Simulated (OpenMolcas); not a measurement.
**Fe⁴⁺: multiconfigurational calculation**

System: Fe⁴⁺, among 6 point charges of −1.5 e at 1.83 Å, octahedron (Oh), whose field is part of the energies.
Method: state-averaged SS-CASPT2, IPEA shift 0.25, imaginary shift 0.1 hartree, closed shells 3s 3p correlated, active space 4 electrons in the shell 3d, basis ANO-RCC-VTZP, DKH2 scalar Hamiltonian, spin-orbit coupling by RASSI with atomic mean-field integrals (OpenMolcas).

The input:
```
&GATEWAY
Coord
1

Fe 0.0 0.0 0.0
Basis=ANO-RCC-VTZP
Group=XYZ
NoMove
AngMom=0.0 0.0 0.0
AMFI
XField
3 Angstrom 0
1.830000 0.000000 0.000000 -1.500000
0.000000 1.830000 0.000000 -1.500000
0.000000 0.000000 1.830000 -1.500000
&SEWARD
&RASSCF
FileOrb=start.orb
Symmetry=1
Spin=5
nActEl=4 0 0
Inactive=3 6
Ras2=5 0
CIRoot=5 5 1
SDav=5
CIMx=300
Iter=120 100
PrWF=0.3
OrbListing=Nothing
MaxOrb=0
>>> COPY $Project.JobIph JOB001
&RASSCF
FileOrb=start.orb
Symmetry=1
Spin=3
nActEl=4 0 0
Inactive=3 6
Ras2=5 0
CIRoot=45 45 1
SDav=45
CIMx=300
Iter=120 100
PrWF=0.3
OrbListing=Nothing
MaxOrb=0
>>> COPY $Project.JobIph JOB002
&RASSCF
FileOrb=start.orb
Symmetry=1
Spin=1
nActEl=4 0 0
Inactive=3 6
Ras2=5 0
CIRoot=50 50 1
SDav=50
CIMx=300
Iter=120 100
PrWF=0.3
OrbListing=Nothing
MaxOrb=0
>>> COPY $Project.JobIph JOB003
&RASSI
NrOfJobIphs=3 5 45 50
1 2 3 4 5
1 2 3 4 5 6 7 8 9 10 11 12 13 14 15 16 17 18 19 20 21 22 23 24 25 26 27
28 29 30 31 32 33 34 35 36 37 38 39 40 41 42 43 44 45
1 2 3 4 5 6 7 8 9 10 11 12 13 14 15 16 17 18 19 20 21 22 23 24 25 26 27
28 29 30 31 32 33 34 35 36 37 38 39 40 41 42 43 44 45 46 47 48 49 50
IphNames
JOB001
JOB002
JOB003
EJob
SpinOrbit
DIPRint=1.0
SOCoupling=1000.0
Subsets=2
Property=9
'ANGMOM' 1 'ANGMOM' 2 'ANGMOM' 3 'MLTPL  1' 1 'MLTPL  1' 2 'MLTPL  1' 3
'AMFI' 1 'AMFI' 2 'AMFI' 3
SOProperty=3
'ANGMOM' 1 'ANGMOM' 2 'ANGMOM' 3
>>> COPY JOB001 $Project.JobIph
&CASPT2
Multistate=5 1 2 3 4 5
NoMult
Frozen=2 3
IPEA=0.25
Imaginary=0.1
MaxIter=60
WThr=0.0 0.3 0.05
PrWF=0.5
NoMix
>>> COPY JOB002 $Project.JobIph
&CASPT2
Multistate=45 1 2 3 4 5 6 7 8 9 10 11 12 13 14 15 16 17 18 19 20 21 22
23 24 25 26 27 28 29 30 31 32 33 34 35 36 37 38 39 40 41 42 43 44 45
NoMult
Frozen=2 3
IPEA=0.25
Imaginary=0.1
MaxIter=60
WThr=0.0 0.3 0.05
PrWF=0.5
NoMix
>>> COPY JOB003 $Project.JobIph
&CASPT2
Multistate=50 1 2 3 4 5 6 7 8 9 10 11 12 13 14 15 16 17 18 19 20 21 22
23 24 25 26 27 28 29 30 31 32 33 34 35 36 37 38 39 40 41 42 43 44 45 46
47 48 49 50
NoMult
Frozen=2 3
IPEA=0.25
Imaginary=0.1
MaxIter=60
WThr=0.0 0.3 0.05
PrWF=0.5
NoMix
```

The file start.orb holds starting orbitals from an earlier step. A driver script formed the levels outside the program, from RASSI's spin-orbit matrix and the CASPT2 energies (for multi-state variants, the effective Hamiltonian), averaged over the components of each term or state. The log and the time are those of the CASPT2 step.

Hardware: 1 CPU thread, shared host.

Log (extracts):
```
--- CASPT2 ---
Orbital specifications:
      -----------------------

      Symmetry species                           1   2
                                                ag  au
      Frozen orbitals                            2   3
      Inactive orbitals                          1   3
      Active orbitals                            5   0
      Secondary orbitals                        22  23
      Deleted orbitals                           0   0
      Number of basis functions                 30  29
Type of calculation                        SS-CASPT2
      Fock operator                              state-specific
      IPEA shift                                 0.25
      Real shift                                 0.00
      Imaginary shift                            0.10
      The input orbitals will be transformed to quasi-canonical
Reference energy:       -1277.9183158019
      E2 (Non-variational):      -0.3325124860
      Shift correction:          -0.0000499851
      E2 (Variational):          -0.3325624711
      Total energy:           -1278.2508782730
      Residual norm:              0.0000001116
      Reference weight:           0.96402
      Contributions to the CASPT2 correlation energy
      Active & Virtual Only:         -0.0410389558
      One Inactive Excited:          -0.1698488600
      Two Inactive Excited:          -0.1216246701
Reference energy:       -1277.9183158019
      E2 (Non-variational):      -0.3325605314
      Shift correction:          -0.0000500553
      E2 (Variational):          -0.3326105868
      Total energy:           -1278.2509263887
      Residual norm:              0.0000001414
      Reference weight:           0.96400
      Contributions to the CASPT2 correlation energy
      Active & Virtual Only:         -0.0410388174
      One Inactive Excited:          -0.1698987906
      Two Inactive Excited:          -0.1216229235
::    CASPT2 Root  1     Total energy:  -1278.25087827
::    CASPT2 Root  2     Total energy:  -1278.25092639
::    CASPT2 Root  3     Total energy:  -1278.24001341
::    CASPT2 Root  4     Total energy:  -1278.24001340
::    CASPT2 Root  5     Total energy:  -1278.23934858
--- CASPT2 ---
Orbital specifications:
      -----------------------

      Symmetry species                           1   2
                                                ag  au
      Frozen orbitals                            2   3
      Inactive orbitals                          1   3
      Active orbitals                            5   0
      Secondary orbitals                        22  23
      Deleted orbitals                           0   0
      Number of basis functions                 30  29
Type of calculation                        SS-CASPT2
      Fock operator                              state-specific
      IPEA shift                                 0.25
      Real shift                                 0.00
      Imaginary shift                            0.10
      The input orbitals will be transformed to quasi-canonical
Reference energy:       -1277.8002005073
      E2 (Non-variational):      -0.3382529103
      Shift correction:          -0.0000524129
      E2 (Variational):          -0.3383053232
      Total energy:           -1278.1385058305
      Residual norm:              0.0000002801
      Reference weight:           0.96334
      Contributions to the CASPT2 correlation energy
      Active & Virtual Only:         -0.0445134119
      One Inactive Excited:          -0.1760788403
      Two Inactive Excited:          -0.1176606582
Reference energy:       -1277.8002005073
      E2 (Non-variational):      -0.3382693849
      Shift correction:          -0.0000524148
      E2 (Variational):          -0.3383217997
      Total energy:           -1278.1385223070
      Residual norm:              0.0000002807
      Reference weight:           0.96333
      Contributions to the CASPT2 correlation energy
      Active & Virtual Only:         -0.0445141388
      One Inactive Excited:          -0.1760902646
      Two Inactive Excited:          -0.1176649815
::    CASPT2 Root  1     Total energy:  -1278.13850583
::    CASPT2 Root  2     Total energy:  -1278.13852231
::    CASPT2 Root  3     Total energy:  -1278.13852184
::    CASPT2 Root  4     Total energy:  -1278.13561455
::    CASPT2 Root  5     Total energy:  -1278.13564293
::    CASPT2 Root  6     Total energy:  -1278.13124421
::    CASPT2 Root  7     Total energy:  -1278.13128644
::    CASPT2 Root  8     Total energy:  -1278.13119930
::    CASPT2 Root  9     Total energy:  -1278.13293164
::    CASPT2 Root 10     Total energy:  -1278.13292795
::    CASPT2 Root 11     Total energy:  -1278.13292763
::    CASPT2 Root 12     Total energy:  -1278.12545269
::    CASPT2 Root 13     Total energy:  -1278.12543260
::    CASPT2 Root 14     Total energy:  -1278.12522009
::    CASPT2 Root 15     Total energy:  -1278.12679373
::    CASPT2 Root 16     Total energy:  -1278.11999547
::    CASPT2 Root 17     Total energy:  -1278.12000263
::    CASPT2 Root 18     Total energy:  -1278.11998533
::    CASPT2 Root 19     Total energy:  -1278.11516802
::    CASPT2 Root 20     Total energy:  -1278.10684331
::    CASPT2 Root 21     Total energy:  -1278.10690033
::    CASPT2 Root 22     Total energy:  -1278.10689745
::    CASPT2 Root 23     Total energy:  -1278.10846496
::    CASPT2 Root 24     Total energy:  -1278.10866095
::    CASPT2 Root 25     Total energy:  -1278.10827676
::    CASPT2 Root 26     Total energy:  -1278.10826500
::    CASPT2 Root 27     Total energy:  -1278.10830507
::    CASPT2 Root 28     Total energy:  -1278.09919357
::    CASPT2 Root 29     Total energy:  -1278.09924915
::    CASPT2 Root 30     Total energy:  -1278.09924724
--- CASPT2 ---
Orbital specifications:
      -----------------------

      Symmetry species                           1   2
                                                ag  au
      Frozen orbitals                            2   3
      Inactive orbitals                          1   3
      Active orbitals                            5   0
      Secondary orbitals                        22  23
      Deleted orbitals                           0   0
      Number of basis functions                 30  29
Type of calculation                        SS-CASPT2
      Fock operator                              state-specific
      IPEA shift                                 0.25
      Real shift                                 0.00
      Imaginary shift                            0.10
      The input orbitals will be transformed to quasi-canonical
Reference energy:       -1277.7401495149
      E2 (Non-variational):      -0.3425364623
      Shift correction:          -0.0000532913
      E2 (Variational):          -0.3425897536
      Total energy:           -1278.0827392685
      Residual norm:              0.0000002648
      Reference weight:           0.96272
      Contributions to the CASPT2 correlation energy
      Active & Virtual Only:         -0.0451163810
      One Inactive Excited:          -0.1835314177
      Two Inactive Excited:          -0.1138886636
Reference energy:       -1277.7401495149
      E2 (Non-variational):      -0.3425823008
      Shift correction:          -0.0000533244
      E2 (Variational):          -0.3426356252
      Total energy:           -1278.0827851401
      Residual norm:              0.0000002676
      Reference weight:           0.96271
      Contributions to the CASPT2 correlation energy
      Active & Virtual Only:         -0.0451277273
      One Inactive Excited:          -0.1835533830
      Two Inactive Excited:          -0.1139011906
::    CASPT2 Root  1     Total energy:  -1278.08273927
::    CASPT2 Root  2     Total energy:  -1278.08278514
::    CASPT2 Root  3     Total energy:  -1278.08290287
::    CASPT2 Root  4     Total energy:  -1278.08225453
::    CASPT2 Root  5     Total energy:  -1278.08197268
::    CASPT2 Root  6     Total energy:  -1278.07945881
::    CASPT2 Root  7     Total energy:  -1278.08134565
::    CASPT2 Root  8     Total energy:  -1278.08086614
::    CASPT2 Root  9     Total energy:  -1278.08092720
::    CASPT2 Root 10     Total energy:  -1278.07909697
::    CASPT2 Root 11     Total energy:  -1278.07654959
::    CASPT2 Root 12     Total energy:  -1278.07680010
::    CASPT2 Root 13     Total energy:  -1278.07716903
::    CASPT2 Root 14     Total energy:  -1278.06902110
::    CASPT2 Root 15     Total energy:  -1278.06887013
::    CASPT2 Root 16     Total energy:  -1278.06903276
::    CASPT2 Root 17     Total energy:  -1278.06948418
::    CASPT2 Root 18     Total energy:  -1278.06950127
::    CASPT2 Root 19     Total energy:  -1278.05476357
::    CASPT2 Root 20     Total energy:  -1278.05558373
::    CASPT2 Root 21     Total energy:  -1278.05589205
::    CASPT2 Root 22     Total energy:  -1278.05767442
::    CASPT2 Root 23     Total energy:  -1278.04819833
::    CASPT2 Root 24     Total energy:  -1278.03894955
::    CASPT2 Root 25     Total energy:  -1278.03833120
::    CASPT2 Root 26     Total energy:  -1278.02406681
::    CASPT2 Root 27     Total energy:  -1278.02397015
::    CASPT2 Root 28     Total energy:  -1278.02381353
::    CASPT2 Root 29     Total energy:  -1278.00203926
::    CASPT2 Root 30     Total energy:  -1278.00206241
```

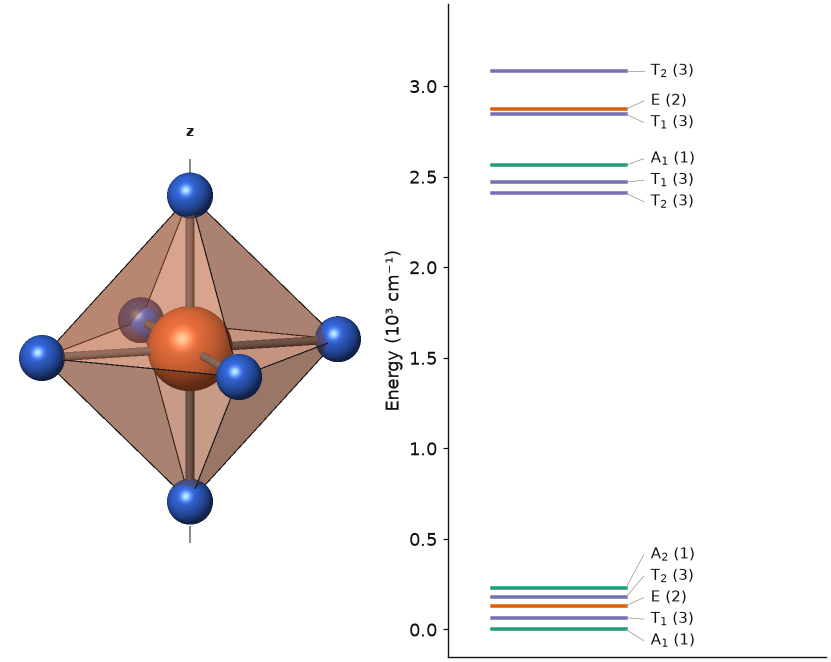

Figure 1. Fe⁴⁺ (3d⁴) among 6 point charges of −1.5 e at 1.83 Å, arranged as: octahedron (Oh), with its levels. Labels give the representation in O, Td, D4 or D3 as the site allows (double group for half-integer spin) where it could be assigned and, in brackets, the degeneracy; spin-free states, where drawn, share the zero of the spin-orbit levels. The ground level is A₁, non-degenerate, 100 % from states of spin multiplicity 5. The next level lies at 65 cm⁻¹ (T₁).

Summary:

```
                                 quantity                                                     value
                                  outcome  converged; degenerate states are split by up to 248 cm⁻¹
      energy of the lowest spin-free term                                       −1278.25090 hartree
    energy of the lowest spin-orbit level                                       −1278.25205 hartree
                CASPT2 correlation energy                                           −0.3326 hartree
largest spread among components of a term                                                247.7 cm⁻¹
                  lowest reference weight                                                     0.951
                                wall time                                                      11 s
```

Remarks:

The components of ¹T1, which symmetry makes degenerate, are split by 248 cm⁻¹ in CASPT2, and those of 12 more by over 50 cm⁻¹. This is an artefact; the levels of such states rest on averages and are uncertain by about as much. Limits: orbital doublet at a regular site, Jahn-Teller distortion not allowed for; point charges lack covalency, field too small at true ligand charges; small active space favours high spin, ground spin may be wrong.

Time and hardware: the OpenMolcas run behind this needed 11 s (wall time) on one thread (processor not recorded).
